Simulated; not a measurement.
# C₂H₈N₂Zn: one molecule under many settings, part 2 of 2

Gaussian basis; the settings change from run to run. The steps go on from the part before.

**6. revPBE/def2-mTZVPP**

Options: atoms shaken by 0.15 Å, finite nuclei.

in.yaml

```yaml
crystal:
  periodic: [false, false, false]
  atoms:
    - {symbol: C, position_ang: [-1.148562, -0.985422, 0.102991]}
    - {symbol: N, position_ang: [0.208772, -0.256840, 0.158683]}
    - {symbol: C, position_ang: [0.976585, -1.322080, 0.230465]}
    - {symbol: Zn, position_ang: [-0.124528, 1.288362, 0.003847]}
    - {symbol: N, position_ang: [0.282488, 3.209107, -0.263265]}
    - {symbol: H, position_ang: [-1.680983, -1.437766, 0.835336]}
    - {symbol: H, position_ang: [-1.525683, -1.784724, -0.751043]}
    - {symbol: H, position_ang: [-2.186948, -0.578024, -0.083631]}
    - {symbol: H, position_ang: [0.752014, -1.786323, 1.193535]}
    - {symbol: H, position_ang: [2.038625, -0.976929, 0.707650]}
    - {symbol: H, position_ang: [1.178999, -1.888363, -0.652818]}
    - {symbol: H, position_ang: [0.167755, 3.538938, 0.217706]}
    - {symbol: H, position_ang: [0.606054, 3.461810, -1.313519]}
basis:
  gaussian: {orbitals: def2-mTZVPP, nuclear_model: gaussian}
hamiltonian: {xc: {name: revPBE}}
```

Started as:

```bash
dft run in.yaml --threads 4 --pin off --events-out ev --progress --plain --max-ram 11315MiB
```

The log of the run:

```text
Functional definition: revPBE
  name "revPBE"
  cite "Zhang & Yang, Phys. Rev. Lett. 80, 890 (1998) doi:10.1103/PhysRevLett.80.890"
  cite "Perdew, Burke & Ernzerhof, Phys. Rev. Lett. 77, 3865 (1996) doi:10.1103/PhysRevLett.77.3865"
  parameter kappa = 1.245
  parameter beta = 0.06672455060314922
  exchange = pbe_x(kappa = kappa, mu = beta*pi^2/3)
  correlation = pbe_c(beta = beta)
1518 factors; their error is unknown
mean field evaluation 1: about -53548.8453 eV, gradient 1.4e2 eV
mean field evaluation 2: about -53399.0032 eV, gradient 2.8e2 eV
mean field evaluation 4: about -53582.4143 eV, gradient 3.7e1 eV
mean field evaluation 8: about -53584.5213 eV, gradient 5.2e-1 eV
mean field evaluation 16: about -53584.4836 eV, gradient 1.2e-3 eV
mean field -53584.48363535 eV, -1969.1934527317 hartree, gradient 7.8e-5 eV, S^2 0.000000; 0 other end points of the search recorded, 0 dependent functions left out
reference -53584.48368707 eV, -1969.1934546321 hartree; 32, 32 occupied and 127, 127 virtual orbitals, 1518 factors
Total energy: -53584.48368707 eV, -1969.1934546321 hartree
```

It took 1.9 s on 4 threads of Arm Neoverse V1, shared host.

**7. RPA/cc-pVDZ**

This run has finite nuclei, correlated electrons set to all.

in.yaml

```yaml
crystal:
  periodic: [false, false, false]
  atoms:
    - {symbol: C, position_ang: [-1.323419, -1.131349, 0.007956]}
    - {symbol: N, position_ang: [-0.063571, -0.441909, 0.057285]}
    - {symbol: C, position_ang: [1.034575, -1.329123, 0.322696]}
    - {symbol: Zn, position_ang: [0.117608, 1.336638, -0.184424]}
    - {symbol: N, position_ang: [0.170183, 3.126596, -0.444075]}
    - {symbol: H, position_ang: [-1.550003, -1.643023, 0.958021]}
    - {symbol: H, position_ang: [-1.339668, -1.903169, -0.779316]}
    - {symbol: H, position_ang: [-2.148459, -0.443835, -0.194920]}
    - {symbol: H, position_ang: [0.919361, -1.850119, 1.287659]}
    - {symbol: H, position_ang: [1.985045, -0.790480, 0.356470]}
    - {symbol: H, position_ang: [1.128767, -2.110534, -0.449611]}
    - {symbol: H, position_ang: [0.437436, 3.709746, 0.335366]}
    - {symbol: H, position_ang: [0.632145, 3.470573, -1.273096]}
basis:
  gaussian: {orbitals: cc-pVDZ, nuclear_model: gaussian}
hamiltonian: {xc: {name: HF}}
correlation: {method: rpa, electrons: all}
```

The command is unchanged.

The log of the run:

```text
Functional definition: HF
  name "HF"
  cite "Fock, Z. Phys. 61, 126 (1930) doi:10.1007/BF01340294"
  parent pbe
  exchange = exact_x
  correlation = 0
1358 factors; integrals over basis functions are off by at most 1.1e-3 eV
mean field evaluation 1: about -53523.6335 eV, gradient 4.3e1 eV
mean field evaluation 2: about -53523.8509 eV, gradient 4.3e1 eV
mean field evaluation 4: about -53528.0818 eV, gradient 6.4e0 eV
mean field evaluation 8: about -53528.1542 eV, gradient 5.2e-1 eV
mean field -53528.15534830 eV, -1967.1234263631 hartree, gradient 1.3e-6 eV, S^2 0.000000; 0 other end points of the search recorded, 0 dependent functions left out
reference -53528.15534830 eV, -1967.1234263631 hartree; 32, 32 occupied and 107, 107 virtual orbitals, 1358 factors
Total energy: -53565.52651577 eV, -1968.4967914365 hartree
```

Run time: 3.8 s. Hardware: 4 threads of Arm Neoverse V1, shared host; peak memory 0.37 GiB.

**8. wB97X-V/6-31G**

Set apart from the defaults: the search for lower states set to off.

in.yaml: that of step 7 with these lines changed.

```diff
@@ -17,4 +17,4 @@
 basis:
-  gaussian: {orbitals: cc-pVDZ, nuclear_model: gaussian}
-hamiltonian: {xc: {name: HF}}
-correlation: {method: rpa, electrons: all}
+  gaussian: {orbitals: 6-31G}
+hamiltonian: {xc: {name: wB97X-V}}
+scf: {lower_state_search: off}
```

The command is unchanged.

The log of the run (excerpt; [...] marks lines left out):

```text
Functional definition: wB97X-V
  name "wB97X-V"
  cite "Mardirossian & Head-Gordon, Phys. Chem. Chem. Phys. 16, 9904 (2014) doi:10.1039/C3CP54374A"
  cite "Becke, J. Chem. Phys. 107, 8554 (1997) doi:10.1063/1.475007"
  cite "Vydrov & Van Voorhis, J. Chem. Phys. 133, 244103 (2010) doi:10.1063/1.3521275"
[...]
      + integral(e_c_pw_opposite_spin*poly(b97_u_opposite, cos0, cos1)) + vv10(b, c)
[...]
1065 factors; integrals over basis functions are off by at most 2.7e-4 eV
308 factors; integrals over basis functions are off by at most 1.8e-5 eV
[...]
mean field -53587.95048311 eV, -1969.3208570369 hartree, gradient 5.8e-6 eV, S^2 0.000000; 0 other end points of the search recorded, 0 dependent functions left out
reference -53587.95048085 eV, -1969.3208569540 hartree; 32, 32 occupied and 49, 49 virtual orbitals, 1065 factors
Total energy: -53587.95048085 eV, -1969.3208569540 hartree
Checks for a lower state left out: stability, starts, cluster_reference, orbital_swaps, neighbouring_geometries, increment
```

Run time: 3.6 s. Hardware: 4 threads of Arm Neoverse V1, shared host.

**9. B97M-V/def2-TZVPP**

Set apart from the defaults: charge +1, multiplicity 2, finite nuclei.

in.yaml: that of step 8 with these lines changed.

```diff
@@ -17,4 +17,6 @@
 basis:
-  gaussian: {orbitals: 6-31G}
-hamiltonian: {xc: {name: wB97X-V}}
-scf: {lower_state_search: off}
+  gaussian: {orbitals: def2-TZVPP, nuclear_model: gaussian}
+total_charge: 1
+magnetization: {spin_polarized: true, initial_magnetization: 1}
+hamiltonian: {xc: {name: B97M-V}}
+output: {forces: true}
```

The command is unchanged.

The log of the run (excerpt; [...] marks lines left out):

```text
Functional definition: B97M-V
  name "B97M-V"
  cite "Mardirossian & Head-Gordon, J. Chem. Phys. 142, 074111 (2015) doi:10.1063/1.4907719"
  cite "Becke, J. Chem. Phys. 107, 8554 (1997) doi:10.1063/1.475007"
  cite "Vydrov & Van Voorhis, J. Chem. Phys. 133, 244103 (2010) doi:10.1063/1.3521275"
  # Of w^i u^j: cxij and so on, Table III.
[...]
  gx(w, u) = cx00 + cx01*u + cx02*u^2 + (cx10 + cx11*u)*w
  gss(w, u) = css00 + css02*u^2 + css10*w + (css32*w^3 + css42*w^4)*u^2
  gos(w, u) = cos00 + cos01*u + cos03*u^3 + cos10*w + cos32*w^3*u^2
[...]
      + integral(e_c_pw_mod_opposite_spin*gos(b97_w_opposite, b97_u_opposite)) + vv10(b, c)
1641 factors; their error is unknown
[...]
mean field -53588.47366047 eV, -1969.3400834503 hartree, gradient 1.5e-5 eV, S^2 0.756156; 3 other end points of the search recorded, 0 dependent functions left out
[...]
Atom 3 at     0.117608     1.336638    -0.184424 Å, force     0.319387     2.242248    -0.325747 eV/Å
Atom 4 at     0.170183     3.126596    -0.444075 Å, force     0.030121    -0.406411     0.075756 eV/Å
Atom 5 at    -1.550003    -1.643023     0.958021 Å, force     0.303116     0.117266    -0.288054 eV/Å
Atom 6 at    -1.339668    -1.903169    -0.779316 Å, force     0.275366     0.233917     0.282390 eV/Å
Atom 7 at    -2.148459    -0.443835    -0.194920 Å, force     0.287313    -0.146838     0.049243 eV/Å
Atom 8 at     0.919361    -1.850119     1.287659 Å, force    -0.208857     0.189481    -0.347280 eV/Å
Atom 9 at     1.985045    -0.790480     0.356470 Å, force    -0.314971    -0.091470    -0.019516 eV/Å
Atom 10 at     1.128767    -2.110534    -0.449611 Å, force    -0.294479     0.264063     0.222775 eV/Å
Atom 11 at     0.437436     3.709746     0.335366 Å, force    -0.137318    -0.050951    -0.076384 eV/Å
Atom 12 at     0.632145     3.470573    -1.273096 Å, force     0.026316    -0.098439     0.114945 eV/Å
Dipole moment:     0.075971    -0.785728     0.116314 e Å
```

Wall time 81 s (4 threads of Arm Neoverse V1, shared host); peak memory 1.3 GiB.

Largest force 2.622 eV/Å, ⟨S²⟩ 0.756.

**10. B3LYP/def2-SVPD**

Set apart from the defaults: D3(BJ) with three-body dispersion, high accuracy.

in.yaml: that of step 9 with these lines changed.

```diff
@@ -17,6 +17,5 @@
 basis:
-  gaussian: {orbitals: def2-TZVPP, nuclear_model: gaussian}
-total_charge: 1
-magnetization: {spin_polarized: true, initial_magnetization: 1}
-hamiltonian: {xc: {name: B97M-V}}
+  gaussian: {orbitals: def2-SVPD}
+hamiltonian: {xc: {name: B3LYP}, dispersion: d3bjatm}
+accuracy: high
 output: {forces: true}
```

The command is unchanged.

The log of the run (excerpt; [...] marks lines left out):

```text
Functional definition: B3LYP
  name "B3LYP"
  cite "Stephens, Devlin, Chabalowski & Frisch, J. Phys. Chem. 98, 11623 (1994) doi:10.1021/j100096a001"
  cite "Becke, Phys. Rev. A 38, 3098 (1988) doi:10.1103/PhysRevA.38.3098"
  cite "Lee, Yang & Parr, Phys. Rev. B 37, 785 (1988) doi:10.1103/PhysRevB.37.785"
  cite "Vosko, Wilk & Nusair, Can. J. Phys. 58, 1200 (1980) doi:10.1139/p80-159"
[...]
3690 factors; integrals over basis functions are off by at most 8.8e-9 eV
[...]
mean field -53595.70552264 eV, -1969.6058494831 hartree, gradient 2.0e-9 eV, S^2 0.000000; 0 other end points of the search recorded, 0 dependent functions left out
[...]
reference -53595.70557293 eV, -1969.6058513312 hartree; 32, 32 occupied and 146, 146 virtual orbitals, 3690 factors
Total energy: -53596.13144345 eV, -1969.6215017840 hartree
[...]
Atom 3 at     0.117608     1.336638    -0.184424 Å, force    -0.049305    -0.182457     0.021069 eV/Å
Atom 4 at     0.170183     3.126596    -0.444075 Å, force    -0.022511     0.067825    -0.012529 eV/Å
Atom 5 at    -1.550003    -1.643023     0.958021 Å, force    -0.048955    -0.114489     0.194939 eV/Å
Atom 6 at    -1.339668    -1.903169    -0.779316 Å, force    -0.005066    -0.166984    -0.159386 eV/Å
Atom 7 at    -2.148459    -0.443835    -0.194920 Å, force    -0.159819     0.146798    -0.041182 eV/Å
Atom 8 at     0.919361    -1.850119     1.287659 Å, force    -0.022587    -0.117800     0.198459 eV/Å
Atom 9 at     1.985045    -0.790480     0.356470 Å, force     0.192371     0.114031     0.006290 eV/Å
Atom 10 at     1.128767    -2.110534    -0.449611 Å, force     0.019527    -0.169499    -0.154814 eV/Å
Atom 11 at     0.437436     3.709746     0.335366 Å, force     0.018158     0.228198     0.204972 eV/Å
Atom 12 at     0.632145     3.470573    -1.273096 Å, force     0.073599     0.160585    -0.251927 eV/Å
Dipole moment:     0.170745     0.025099     0.017187 e Å
```

Wall time 15 s (4 threads of Arm Neoverse V1, shared host); peak memory 1.1 GiB.

Largest force 0.308 eV/Å, dipole 0.83 D.

**11. All runs side by side**

```tsv
level	charge	multiplicity	geometry	functions	energy (eV)	time
PBE/6-31G*	0	1	relaxed	112	-53581.322	3.1 s
BHLYP/6-31G	-1	2	relaxed	81	-53587.863	4.6 s
r2SCAN0/6-31G	0	1	shaken	81	-53585.686	11 s
revPBE0/def2-mTZVP	-1	2	relaxed	133	-53598.589	5.5 s
revPBE/def2-mTZVPP	0	1	shaken	159	-53584.484	1.9 s
RPA/cc-pVDZ	0	1	relaxed	139	-53565.527	3.8 s
wB97X-V/6-31G	0	1	relaxed	81	-53587.950	3.6 s
B97M-V/def2-TZVPP	1	2	relaxed	300	-53588.474	81 s
B3LYP/def2-SVPD	0	1	relaxed	178	-53596.131	15 s
```

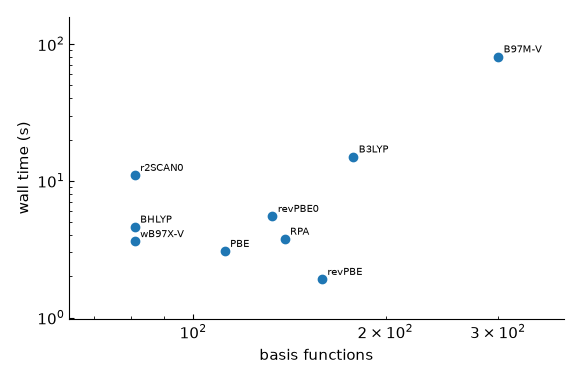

Wall time against the number of basis functions (shared host).

**12. Summary of results**

What follows sums up all 2 parts.

| quantity | value |
| --- | --- |
| runs | 9 |
| quickest | revPBE/def2-mTZVPP, 1.9 s |
| slowest | B97M-V/def2-TZVPP, 81 s |
| spread of total energies, same state and geometry | 30.6 eV |
| dipole, same state and geometry | 0.83 to 0.95 D |

What this shows: Run time spans a factor of 42, from revPBE/def2-mTZVPP to B97M-V/def2-TZVPP. The jobs differ in tasks and options as well as level. Total energies at one charge and spin differ by 31 eV between levels, so only differences within one level mean anything. At the PBE0-D4/def2-TZVP geometry and in the same state, the sound runs without point charges leave forces up to 1.05 eV/Å (PBE/6-31G*), against 11.7 eV/Å where the atoms were moved.
